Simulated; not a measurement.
# Which magnetic order has the lowest energy in EuCuAs?

EuCuAs (space group P6₃/mmc, No. 194); a = 4.199 Å and c = 8.334 Å. Several collinear patterns were run to self-consistency, and a Heisenberg model was made from the exchange couplings of one of them. Level: PBEsol+U, with U = 6 eV on Eu f.

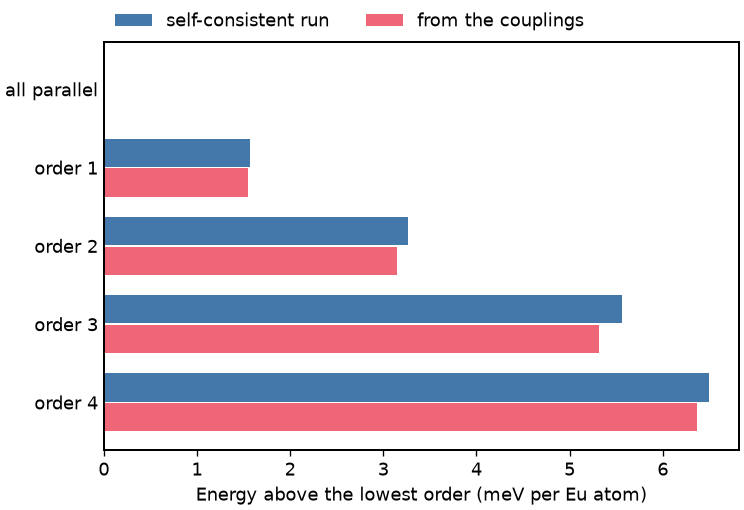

The table tells how many Eu neighbours at a given distance are antiparallel, for the strongest couplings that tell these orders apart (J in meV). Turning one neighbour from parallel to antiparallel adds 2J to the energy per atom. Other couplings, not listed, change the energies by up to 0.23 meV.

| order | of 2 at 4.17 Å (J = 0.36) | of 6 at 4.20 Å (J = 0.55) | of 12 at 8.38 Å (J = 0.06) | self-consistent (meV) | from couplings (meV) |
| --- | --- | --- | --- | --- | --- |
| all parallel | 0 | 0 | 0 | 0.00 | 0.00 |
| order 1 | 1 | 0 | 6 | 1.57 | 1.55 |
| order 2 | 2 | 0 | 12 | 3.26 | 3.15 |
| order 3 | 0 | 4 | 8 | 5.56 | 5.32 |
| order 4 | 2 | 4 | 4 | 6.49 | 6.37 |

Of the five collinear orders, the one with all moments parallel is lowest. Order 4 costs the most, 6.49 meV. Other patterns weren't tried. The couplings were taken from small rotations of the moments in the lowest state alone, yet they place the other orders to within 0.25 meV. The real crystal takes a spiral order below about 14.5 K (arXiv:2305.00295), which collinear runs can't give. The cell is a computed one from the Materials Project, not a measured one.

Wall times of the underlying runs (PBEsol+U, spin-polarised, EuCuAs, cutoff 420 eV), all on 8 threads of Intel Xeon Platinum 8259CL at 2.50GHz (Skylake/Cascade Lake), shared host:

| run | atoms | k-mesh | runs | wall time |
| --- | --- | --- | --- | --- |
| SCF | 6 | 10×10×4 | 2 | 22 to 26 s each |
| SCF | 12 | 10×5×4 | 2 | 2 to 2.2 min each |
| SCF | 12 | 10×10×2 | 1 | 85 s |
| SCF, exchange couplings and bands, from a saved state | 6 | 10×10×4 | 1 | 8.4 min |

Each time is that of one step. Some steps read the files of earlier runs, which need not all be listed here.
